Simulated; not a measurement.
# Collinear magnetic orders of GdGe2Pd2

Wanted: the moments of GdGe2Pd2 and the energy of each order that was tried.

Calculated with an electronic-structure code; LDA with U = 6 eV on Gd f; plane-wave spin-polarised DFT, collinear, default PAW files, self-consistent single point.

### Step 1. Set-up

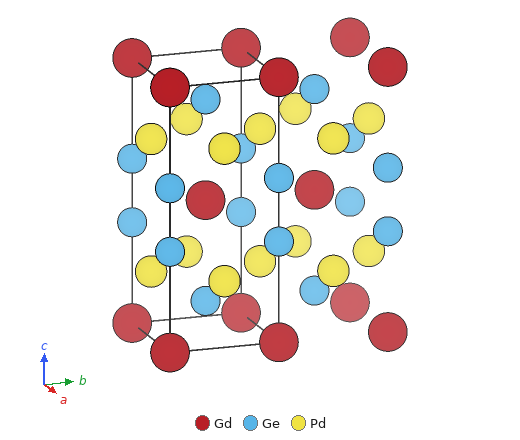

The starting structure, seen slightly off an axis (gadolinium red, germanium blue, palladium yellow). 1×2×1 cells are drawn. This picture shows the conventional cell, with its axes. Some periodic images of atoms are drawn too.

### Step 2. Run 1 (ferro +)

The first start has every moment pointing the same way.

File input.yaml:

```yaml
crystal:
  lattice:
    - [-2.12711654, 2.12711654, 5.07986169]
    - [2.12711654, -2.12711654, 5.07986169]
    - [2.12711654, 2.12711654, -5.07986169]
  atoms:
    - { symbol: Gd, position: [0.0, 0.0, 0.0], spin: 7.0 }
    - { symbol: Ge, position: [0.61991135, 0.61991135, 0.0] }
    - { symbol: Ge, position: [0.38008865, 0.38008865, 0.0] }
    - { symbol: Pd, position: [0.25, 0.75, 0.5] }
    - { symbol: Pd, position: [0.75, 0.25, 0.5] }
magnetization:
  spin_polarized: true
kpoints:
  mp_grid: { grid: [14, 14, 14] }
hamiltonian:
  xc: lda
  hubbard:
    sites: [{ species: Gd, l: f, u_eff: 6.0 }]
    projectors: ortho-atomic
scf:
  occupations: { method: fermi_dirac, width: 0.1 }
  lower_state_search: "off"
checkpoint:
  write: ground.run
  compress: false
  write_wavefunctions: false
  write_every: 100000
```

Started as:

```
> dft run input.yaml --threads 4 --pin off --max-ram 8192MiB --backend cpu --events-out ev --progress --plain --runs-dir out
```

Numbers of over 12 decimals in the logs are rounded to 6 here.

The program printed:

```text
Engine: dft, aarch64-unknown-linux-gnu
Pseudopotentials: kind: paw
Pseudopotential: Gd, paw, valence charge 18, recommended cutoff 420 eV (normal), Gd.paw
Pseudopotential: Ge, paw, valence charge 14, recommended cutoff 420 eV (normal), Ge.paw
Pseudopotential: Pd, paw, valence charge 18, recommended cutoff 420 eV (normal), Pd.paw
Functional definition: SPW92
  exchange = slater_x
  correlation = pw_c
Crystal: 5 atoms, lattice volume = 91.938 Å³
Basis set: ecut = 420 eV, 1761 PW (Γ)
Bands: 54, of which v1, the nominal top of the filled ones, is band 41 counted from 1 (40 counted from 0)
Symmetry: 16 space group operations
Space group: I4/mmm (ITA 139), of the structure as read, at distance tolerance 4.5e-5 Å
Magnetic group: BNS 139.531 (UNI 1191), of the structure as read, at distance tolerance 4.5e-5 Å
k-points: 244 of 2744
Non-local potential: Gd, projectors of the file, l = 0: 3, l = 1: 2, l = 2: 2, l = 3: 3
Non-local potential: Ge, projectors of the file, l = 0: 2, l = 1: 2, l = 2: 3, l = 3: 1
Non-local potential: Pd, projectors of the file, l = 0: 2, l = 1: 2, l = 2: 2, l = 3: 1
PAW form: soft (Blöchl's): semilocal exchange-correlation on the pseudo side does not see the compensation charge
PAW frozen core: Gd, regenerated for the run's functional, and the local potential with it (the file was generated under x = pbe(κ = 0.804, μ = 0.219515), c = pbe(β = 0.066725))
PAW frozen core: Ge, regenerated for the run's functional, and the local potential with it (the file was generated under x = pbe(κ = 0.804, μ = 0.219515), c = pbe(β = 0.066725))
PAW frozen core: Pd, regenerated for the run's functional, and the local potential with it (the file was generated under x = pbe(κ = 0.804, μ = 0.219515), c = pbe(β = 0.066725))
PAW one-centre angular grid: Gd, 590 points (default); XC on 64 Gauss nodes
PAW one-centre angular grid: Ge, 590 points (default); XC on 64 Gauss nodes
PAW one-centre angular grid: Pd, 590 points (default); XC on 64 Gauss nodes
Initial density: superposition of atomic densities (chi_scale 0.1, normalization cell, long waves kept (reshape's long-wave potential 0.00 eV rms))
Starting moments: Σ|m| = 7 μB on 1 of 5 sites
Initial wavefunctions: pseudopotential atomic-orbital guess
Functional: x = slater, c = lda
SCF iter   1: F=—  HF=-31274.955586 eV  |F-HF|=—  |Δ(HF+E_count)|=         —  Δρ=5.27e-1 (↑2.67e-1 ↓5.27e-1)  dr2=9.13e2  dr2_m=2.43e1  M=1.044 μB ∫|m|=1.298 μB  β_m=0.30  ethr=3.10e-3  ⟨swp⟩=5.8  Hψ=86762  notcnv=0  defer=1
preconditioner: auto → Kerker (q_TF=auto, 2.677 Å⁻¹)  [metal: Δε(μ)=0.002 eV  Ē_g=15.120 eV  σ=0.100 eV  W_gap=0.00  n_scr=32 (ndim 8)  ℏωp=31.0 eV  f_vac=0.000  D(μ)=5.77/eV (n_scr^D=68)]
spin=Collinear: Kerker preconditioning applied to the charge; magnetization (m = ρ↑ − ρ↓) channel mixes plain (no charge-response kernel on spin).
SCF iter   2: F=—  HF=-31348.446033 eV  |F-HF|=—  |Δ(HF+E_count)|=    7.35e1  Δρ=5.26e-1 (↑5.26e-1 ↓3.10e-1)  dr2=6.84e2  dr2_m=1.17e1  M=0.793 μB ∫|m|=0.811 μB  β_m=0.30  ethr=3.10e-3  ⟨swp⟩=10.4  Hψ=100804  notcnv=0  defer=1160
SCF iter   3: F=—  HF=-31249.083932 eV  |F-HF|=—  |Δ(HF+E_count)|=    9.94e1  Δρ=2.76e-1 (↑7.62e-2 ↓2.76e-1)  dr2=4.07e1  dr2_m=2.48e1  M=5.906 μB ∫|m|=6.025 μB  β_m=1.00  ethr=3.10e-3  ⟨swp⟩=5.3  Hψ=76615  notcnv=1  defer=962
SCF iter   4: F=—  HF=-31242.595826 eV  |F-HF|=—  |Δ(HF+E_count)|=    6.49e0  Δρ=7.19e-2 (↑7.19e-2 ↓3.70e-2)  dr2=3.07e0  dr2_m=2.33e0  M=6.659 μB ∫|m|=6.714 μB  β_m=1.00  ethr=3.10e-3  ⟨swp⟩=5.1  Hψ=66382  notcnv=0  defer=2064
SCF iter   5: F=—  HF=-31245.924843 eV  |F-HF|=—  |Δ(HF+E_count)|=    3.33e0  Δρ=5.47e-2 (↑1.96e-2 ↓5.47e-2)  dr2=1.35e0  dr2_m=1.09e0  M=7.173 μB ∫|m|=7.247 μB  β_m=0.30  ethr=3.10e-3  ⟨swp⟩=3.8  Hψ=50749  notcnv=0  defer=1136
Mixer restart at iter 5: flushing history
spin-set hold released at iteration 5 (site moments contracting): the magnetisation degrees of freedom join the quasi-Newton model from the next iteration; the mixer history was flushed
SCF iter   6: F=—  HF=-31248.633639 eV  |F-HF|=—  |Δ(HF+E_count)|=    2.71e0  Δρ=3.67e-2 (↑1.87e-2 ↓3.67e-2)  dr2=3.70e-1  dr2_m=6.28e-1  M=7.187 μB ∫|m|=7.259 μB  β_m=0.65  ethr=1.64e-3  ⟨swp⟩=3.2  Hψ=50389  notcnv=0  defer=1104
SCF iter   7: F=—  HF=-31251.812939 eV  |F-HF|=—  |Δ(HF+E_count)|=    3.18e0  Δρ=1.59e-2 (↑1.59e-2 ↓5.72e-3)  dr2=4.09e-1  dr2_m=3.67e-2  M=7.174 μB ∫|m|=7.233 μB  β_m=0.54  ethr=4.51e-4  ⟨swp⟩=3.5  Hψ=58684  notcnv=0  defer=810
SCF iter   8: F=—  HF=-31251.520388 eV  |F-HF|=—  |Δ(HF+E_count)|=   2.93e-1  Δρ=2.58e-3 (↑2.58e-3 ↓1.59e-3)  dr2=2.07e-2  dr2_m=8.39e-4  M=7.196 μB ∫|m|=7.260 μB  β_m=0.77  ethr=4.51e-4  ⟨swp⟩=3.8  Hψ=54896  notcnv=0  defer=837
SCF iter   9: F=—  HF=-31251.513294 eV  |F-HF|=—  |Δ(HF+E_count)|=   7.09e-3  Δρ=8.24e-4 (↑7.88e-4 ↓8.24e-4)  dr2=3.98e-3  dr2_m=3.21e-5  M=7.202 μB ∫|m|=7.266 μB  β_m=0.88  ethr=2.53e-5  ⟨swp⟩=2.1  Hψ=48279  notcnv=0  defer=825
SCF iter  10: F=—  HF=-31251.512338 eV  |F-HF|=—  |Δ(HF+E_count)|=   9.56e-4  Δρ=4.54e-4 (↑4.27e-4 ↓4.54e-4)  dr2=1.18e-3  dr2_m=2.04e-6  M=7.206 μB ∫|m|=7.270 μB  β_m=0.84  ethr=4.86e-6  ⟨swp⟩=2.0  Hψ=43851  notcnv=0  defer=825
SCF iter  11: F=—  HF=-31251.512109 eV  |F-HF|=—  |Δ(HF+E_count)|=   2.29e-4  Δρ=2.27e-4 (↑2.27e-4 ↓1.97e-4)  dr2=1.81e-4  dr2_m=9.22e-7  M=7.207 μB ∫|m|=7.271 μB  β_m=0.92  ethr=1.44e-6  ⟨swp⟩=2.0  Hψ=41571  notcnv=0  defer=825
SCF iter  12: F=—  HF=-31251.512058 eV  |F-HF|=—  |Δ(HF+E_count)|=   5.10e-5  Δρ=4.04e-5 (↑4.04e-5 ↓3.59e-5)  dr2=1.57e-5  dr2_m=3.79e-8  M=7.207 μB ∫|m|=7.271 μB  β_m=0.96  ethr=2.21e-7  ⟨swp⟩=2.1  Hψ=35771  notcnv=0  defer=825
SCF iter  13: F=—  HF=-31251.512057 eV  |F-HF|=—  |Δ(HF+E_count)|=   9.87e-7  Δρ=2.32e-5 (↑2.32e-5 ↓2.30e-5)  dr2=2.51e-6  dr2_m=5.21e-9  M=7.207 μB ∫|m|=7.271 μB  β_m=0.80  ethr=1.92e-8  ⟨swp⟩=2.0  Hψ=42101  notcnv=0  defer=826
SCF iter  14: F=—  HF=-31251.512055 eV  |F-HF|=—  |Δ(HF+E_count)|=   1.81e-6  Δρ=9.04e-6 (↑6.27e-6 ↓9.04e-6)  dr2=2.43e-7  dr2_m=1.23e-8  M=7.207 μB ∫|m|=7.271 μB  β_m=0.82  ethr=3.06e-9  ⟨swp⟩=2.0  Hψ=41767  notcnv=0  defer=826
SCF iter  15: F=-31251.512055 eV  HF=-31251.512055 eV  |F-HF|=1.20e-8  |Δ(HF+E_count)|=   7.13e-8  Δρ=2.71e-6 (↑2.71e-6 ↓2.61e-6)  dr2=2.96e-8  dr2_m=1.34e-9  M=7.207 μB ∫|m|=7.271 μB  ethr=1.22e-10  ⟨swp⟩=10.8  Hψ=94869  notcnv=0
SCF 1 converged in 15 iterations: F = -31251.512055 eV  dr2 = 2.96e-8
  greatest PAW one-centre occupation: 0.998 electrons in one spin orbital (limit 2), on the Ge atom at site 2 (counted from 0), in its partial waves of l = 2
SCF converged after 15 iterations
Magnetization: 7.2072 μB (44.6036 up, 37.3964 down)
Absolute magnetization: 7.2718 μB (∫|ρ↑−ρ↓|, with the PAW one-centre terms)
Spin contamination: 0.0691 ħ² per cell (⟨S²⟩ above its minimum at these occupations)
Per-site moments (μB) at R_I (Å): [(7.106335, 1.338778), (-0.00834287, 1.005070), (-0.00834287, 1.005070), (0.00430598, 1.033016), (0.00430598, 1.033016)]
Free energy (F): -31251.512055 eV
Harris-Foulkes:  -31251.512055 eV  (|F-HF|=1.20e-8)
Internal energy: -31251.427219 eV  (E = F + TS)
E sigma→0 (E₀):  -31251.469637 eV
Entropy (-TS):   -0.084836 eV (-16.967 meV/atom)
Fermi energy:    15.307235 eV
--- Per-component energies (eV) ---
  E_band       = -576.629360
  E_kinetic    = 1659.332708
  E_local      = -10459.515353  (includes V_loc(G=0)·N_el)
  E_nonlocal   = 1580.867450
  E_hartree    = 4440.760041
  E_xc         = -720.846779
  E_vxc        = -810.360350  (∫ρ·V_xc dr)
  E_hubbard    = 0.090594  (on-site DFT+U / exact-exchange correction)
  E_vhub       = -20.868470  (the Hubbard potential's part of the band-sum identity)
  E_paw        = -17374.111937  (= ΣΔE_a)
  E_vpaw       = -1407.600539  (= ΣTr[D̂ρ^β])
  E_aug_tail   = 0.000939  (compensation charges beyond the density's cutoff)
  E_ewald      = -10384.462034
  E_core_change = 6.457153  (= ΣΔE_core)
  E_smearing   = -0.084836  (= −TS)
  E_closure    = 0.000000  (closes the sum)
  Σ components = -31251.512055   (vs F -31251.512055, Δ=0.00e0)
Occupation matrices written to <dir>
```

Wall time 64 s (4 threads of Arm Neoverse V2, shared host); peak memory 2 GiB.

Site moment by atom:

| atom | site moment (μB) |
| --- | --- |
| Gd1 | 7.11 |
| Ge2 | -0.01 |
| Ge3 | -0.01 |
| Pd4 | 0.00 |
| Pd5 | 0.00 |

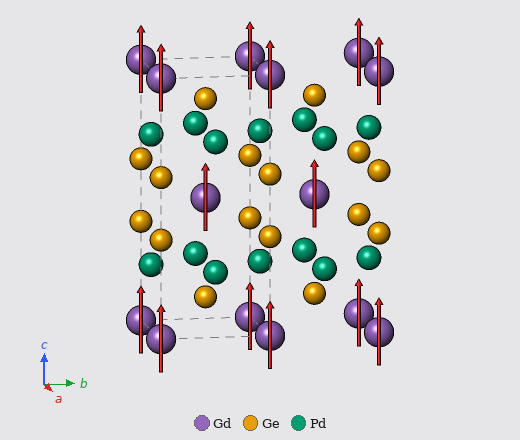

Site moment as arrows, the longest 7.11 μB. Up and down stand for the sign. Arrows give size and sign along the axis of quantisation, drawn up and down the page. 1×2×1 conventional cells are drawn. Some periodic images of atoms are drawn too.

The run ends ferromagnetic, with moments up to 7.11 μB.

### Step 3. Start 2: antiferro q=(0,0,1/2) +−

Wavevectors q are in fractions of the reciprocal vectors of the first cell as typed.

Opposed moments come next; the k mesh has the same density, so that energies compare.

This order needs a doubled cell of 10 atoms.

input.yaml, the sections that differ from step 2:

```yaml
crystal:
  lattice:
    - [-2.12711654, 2.12711654, 5.07986169]
    - [2.12711654, -2.12711654, 5.07986169]
    - [4.25423308, 4.25423308, -10.15972338]
  atoms:
    - { symbol: Gd, position: [0.0, 0.0, 0.0], spin: 7.0 }
    - { symbol: Gd, position: [0.0, 0.0, 0.5], spin: -7.0 }
    - { symbol: Ge, position: [0.61991135, 0.61991135, 0.0] }
    - { symbol: Ge, position: [0.61991135, 0.61991135, 0.5] }
    - { symbol: Ge, position: [0.38008865, 0.38008865, 0.0] }
    - { symbol: Ge, position: [0.38008865, 0.38008865, 0.5] }
    - { symbol: Pd, position: [0.25, 0.75, 0.25] }
    - { symbol: Pd, position: [0.25, 0.75, 0.75] }
    - { symbol: Pd, position: [0.75, 0.25, 0.25] }
    - { symbol: Pd, position: [0.75, 0.25, 0.75] }
kpoints:
  mp_grid: { grid: [14, 14, 7] }
# magnetization, hamiltonian, scf, checkpoint: as in step 2
```

The program printed:

```text
[...]
Crystal: 10 atoms, lattice volume = 183.876 Å³
Basis set: ecut = 420 eV, 3551 PW (Γ)
Bands: 107, of which v1, the nominal top of the filled ones, is band 82 counted from 1 (81 counted from 0)
Symmetry: 8 space group operations
[...]
k-points: 228 of 1372
[...]
Starting moments: Σ|m| = 14 μB on 2 of 10 sites
Starting magnetic order: antiferromagnet; a translation exchanges its spin sublattices: spin-degenerate at every k-point
[...]
SCF iter   1: F=—  HF=-62550.094614 eV  |F-HF|=—  |Δ(HF+E_count)|=         —  Δρ=4.17e-1 (↑4.17e-1 ↓4.17e-1)  dr2=1.81e3  dr2_m=4.83e1  M=0.000 μB ∫|m|=2.488 μB  β_m=0.30  ethr=3.10e-3  ⟨swp⟩=5.5  Hψ=79303  notcnv=0  defer=288
[...]
SCF iter  15: F=-62503.028085 eV  HF=-62503.028085 eV  |F-HF|=2.65e-8  |Δ(HF+E_count)|=   2.23e-7  Δρ=2.67e-6 (↑2.67e-6 ↓2.67e-6)  dr2=6.16e-8  dr2_m=2.13e-9  M=0.000 μB ∫|m|=14.550 μB  ethr=6.10e-11  ⟨swp⟩=10.5  Hψ=114613  notcnv=0
SCF 1 converged in 15 iterations: F = -62503.028085 eV  dr2 = 6.16e-8
[...]
SCF converged after 15 iterations
Magnetization: 0.0000 μB (82.0000 up, 82.0000 down)
Absolute magnetization: 14.5570 μB (∫|ρ↑−ρ↓|, with the PAW one-centre terms)
[...]
Per-site moments (μB) at R_I (Å): [(7.111349, 1.338778), (-7.111349, 1.338778), (-0.00107354, 1.005070), (0.00107354, 1.005070), (-0.00107354, 1.005070), (0.00107354, 1.005070), (-2.2438004143750484e-16, 1.033016), (-1.5878289811958049e-16, 1.033016), (1.4948160988703662e-16, 1.033016), (-4.0414803586190827e-16, 1.033016)]
Free energy (F): -62503.028085 eV
[...]
Internal energy: -62502.858182 eV  (E = F + TS)
E sigma→0 (E₀):  -62502.943134 eV
Entropy (-TS):   -0.169903 eV (-16.990 meV/atom)
Fermi energy:    15.302976 eV
[...]
Occupation matrices written to <dir>
```

It took 2.2 min on 4 threads; peak memory 5.7 GiB; 8.8 min of CPU time.

Site moment by atom:

| atom | site moment (μB) |
| --- | --- |
| Gd1 | 7.11 |
| Gd2 | -7.11 |
| Ge3 | 0.00 |
| Ge4 | 0.00 |
| Ge5 | 0.00 |
| Ge6 | 0.00 |
| Pd7 | 0.00 |
| Pd8 | 0.00 |
| Pd9 | 0.00 |
| Pd10 | 0.00 |

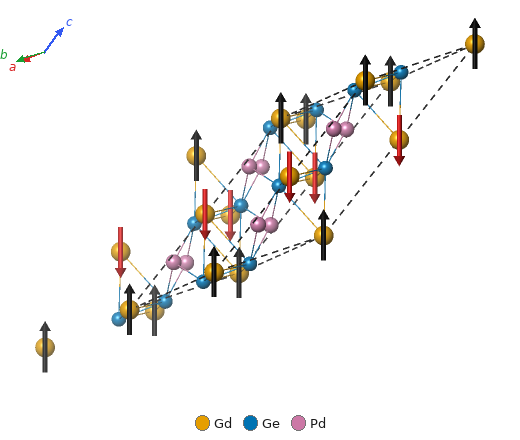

Site moment as arrows, the longest 7.11 μB. Up and down stand for the sign. Arrows give size and sign along the axis of quantisation, drawn up and down the page. The two directions have two colours. Bonds to atoms that aren't drawn are left out. 2×1×1 cells are drawn. Some periodic images of atoms are drawn too.

The run ends antiferromagnetic, with moments up to 7.11 μB, 0.398 meV an atom below the first run in free energy.

### Step 4. Run 3 (antiferro q=(0,1/2,0) +−)

The density is converged from the given moments; the state reached depends on that start.

This order needs a doubled cell of 10 atoms.

This run holds the same structure in another cell (b 5.904 → 11.807 Å, c 11.807 → 5.904 Å).

input.yaml, the sections that differ from step 3:

```yaml
crystal:
  lattice:
    - [-2.12711654, 2.12711654, 5.07986169]
    - [4.25423308, -4.25423308, 10.15972338]
    - [2.12711654, 2.12711654, -5.07986169]
  atoms:
    - { symbol: Gd, position: [0.0, 0.0, 0.0], spin: 7.0 }
    - { symbol: Gd, position: [0.0, 0.5, 0.0], spin: -7.0 }
    - { symbol: Ge, position: [0.61991135, 0.309955675, 0.0] }
    - { symbol: Ge, position: [0.61991135, 0.809955675, 0.0] }
    - { symbol: Ge, position: [0.38008865, 0.190044325, 0.0] }
    - { symbol: Ge, position: [0.38008865, 0.690044325, 0.0] }
    - { symbol: Pd, position: [0.25, 0.375, 0.5] }
    - { symbol: Pd, position: [0.25, 0.875, 0.5] }
    - { symbol: Pd, position: [0.75, 0.125, 0.5] }
    - { symbol: Pd, position: [0.75, 0.625, 0.5] }
kpoints:
  mp_grid: { grid: [14, 7, 14] }
# magnetization, hamiltonian, scf, checkpoint: as in step 3
```

The program printed:

```text
[...]
Crystal: 10 atoms, lattice volume = 183.876 Å³
Basis set: ecut = 420 eV, 3561 PW (Γ)
Bands: 107, of which v1, the nominal top of the filled ones, is band 82 counted from 1 (81 counted from 0)
Symmetry: 4 space group operations
[...]
k-points: 372 of 1372
[...]
Starting moments: Σ|m| = 14 μB on 2 of 10 sites
[...]
Free energy (F): -62503.034608 eV
[...]
Internal energy: -62502.865315 eV  (E = F + TS)
E sigma→0 (E₀):  -62502.949962 eV
Entropy (-TS):   -0.169293 eV (-16.929 meV/atom)
Fermi energy:    15.298512 eV
[...]
Occupation matrices written to <dir>
[key lines of the parts left out:]
SCF converged after 19 iterations
Magnetization: 0.0000 μB (82.0000 up, 82.0000 down)
```

Elapsed: 5.2 min, on 4 threads; peak memory 7.5 GiB; 20 min of CPU time.

Site moment by atom:

| atom | site moment (μB) |
| --- | --- |
| Gd1 | 7.12 |
| Gd2 | -7.12 |
| Ge3 | 0.00 |
| Ge4 | 0.00 |
| Ge5 | 0.00 |
| Ge6 | 0.00 |
| Pd7 | 0.00 |
| Pd8 | 0.00 |
| Pd9 | 0.00 |
| Pd10 | 0.00 |

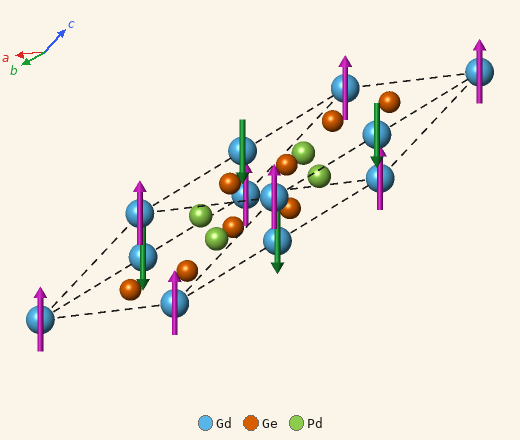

Site moment as arrows, the longest 7.12 μB. Up and down stand for the sign. Arrows give size and sign along the axis of quantisation, drawn up and down the page. The two directions have two colours. Some periodic images of atoms are drawn too.

The run ends antiferromagnetic, with moments up to 7.12 μB, 1.05 meV an atom below the first run in free energy.

### Step 5. Run 4 (antiferro q=(1/2,1/2,1/2) +−)

The density is converged from the given moments; the state reached depends on that start.

This order needs a doubled cell of 10 atoms.

This run holds the same structure in another cell (a 5.904 → 11.807 Å, b 11.807 → 10.160 Å, c 5.904 → 4.254 Å, α 137.8 → 90.0°, β 137.8 → 68.9°, γ 61.3 → 30.6°).

input.yaml, the sections that differ from step 4:

```yaml
crystal:
  lattice:
    - [-4.25423308, 4.25423308, 10.15972338]
    - [0.0, 0.0, 10.15972338]
    - [0.0, 4.25423308, 0.0]
  atoms:
    - { symbol: Gd, position: [0.0, 0.0, 0.0], spin: 7.0 }
    - { symbol: Gd, position: [0.5, 0.0, 0.0], spin: -7.0 }
    - { symbol: Ge, position: [0.0, 0.61991135, 0.0] }
    - { symbol: Ge, position: [0.5, 0.61991135, 0.0] }
    - { symbol: Ge, position: [0.0, 0.38008865, 0.0] }
    - { symbol: Ge, position: [0.5, 0.38008865, 0.0] }
    - { symbol: Pd, position: [0.5, 0.75, 0.5] }
    - { symbol: Pd, position: [0.0, 0.75, 0.5] }
    - { symbol: Pd, position: [0.0, 0.25, 0.5] }
    - { symbol: Pd, position: [0.5, 0.25, 0.5] }
kpoints:
  mp_grid: { grid: [7, 14, 14] }
# magnetization, hamiltonian, scf, checkpoint: as in step 4
```

The program printed:

```text
[...]
Free energy (F): -62503.029108 eV
[...]
Internal energy: -62502.857156 eV  (E = F + TS)
E sigma→0 (E₀):  -62502.943132 eV
Entropy (-TS):   -0.171952 eV (-17.195 meV/atom)
Fermi energy:    15.300891 eV
[...]
Occupation matrices written to <dir>
[key lines of the parts left out:]
SCF converged after 15 iterations
Magnetization: 0.0000 μB (82.0000 up, 82.0000 down)
```

Run time: 1.7 min. Hardware: 4 threads; peak memory 3.9 GiB.

The run ends antiferromagnetic, with moments up to 7.11 μB, 0.500 meV an atom below the first run in free energy.

### Step 6. The states side by side

Lowest of the starts tried; no proof of the ground state. Ranking, by row:

| typed order | final state | order kept | energy over the lowest (meV an atom) | energy (meV a magnetic atom) | largest moment (μB) | net moment (μB a cell) | atoms |
| --- | --- | --- | --- | --- | --- | --- | --- |
| antiferro q=(0,1/2,0) +- | antiferromagnetic | yes | 0 | 0 | 7.122 | 0 | 10 |
| antiferro q=(1/2,1/2,1/2) +- | antiferromagnetic | yes | 0.55 | 2.75 | 7.113 | 0 | 10 |
| antiferro q=(0,0,1/2) +- | antiferromagnetic | yes | 0.652 | 3.261 | 7.111 | 0 | 10 |
| ferro + | ferromagnetic | yes | 1.05 | 5.249 | 7.106 | 7.207 | 5 |

### Step 7. What came out

| Quantity | Value |
| --- | --- |
| lowest state found | antiferromagnetic (typed antiferro q=(0,1/2,0) +−) |
| largest site moment in that state | 7.12 μB |
| net moment a cell in that state | 0 μB |
| next state | antiferromagnetic, 2.75 meV a magnetic atom higher |

Of the runs that finished, the antiferromagnetic state from the start «antiferro q=(0,1/2,0) +−» lies lowest, with moments up to 7.12 μB, 2.8 meV a magnetic atom below the next, another antiferromagnetic state. The moments on Gd change by no more than 1 % between the orders, so they keep their size. These are free energies at a smearing of 0.1 eV; extrapolated to zero width the step to the next state is 3.41 meV a magnetic atom.

To bear in mind: Only free energies at a smearing of 0.1 eV are compared; with states at the Fermi level the differences shift at zero width. Only 4 distinct collinear end states were compared; further patterns, canted and longer-period orders are not in the ranking. The cell is a computed entry of a database, at its computed volume; whether it is the phase that this substance takes at low temperature was not checked, so the results belong to this structure alone. The program's own search for lower states was off in the run that this rests on. The 4f shell is half filled, so it carries no orbital moment to first order.

[Logs and program files are shortened in this print: banners, set-up blocks, solver, clock and traceback lines can be left out without a mark of their own.]

[Logs are printed without paths, hosts, clocks, repeated set-up lines and the standing remarks that a program may print on its own settings, such as how far it seeks lower states.]

[Hosts, paths, dates, database ids (printed as entryN), source tags and the programs' standing remarks are cut or masked in the printed files.]

[Where a cell is said to come from a database of computed structures, the database is the Materials Project.]
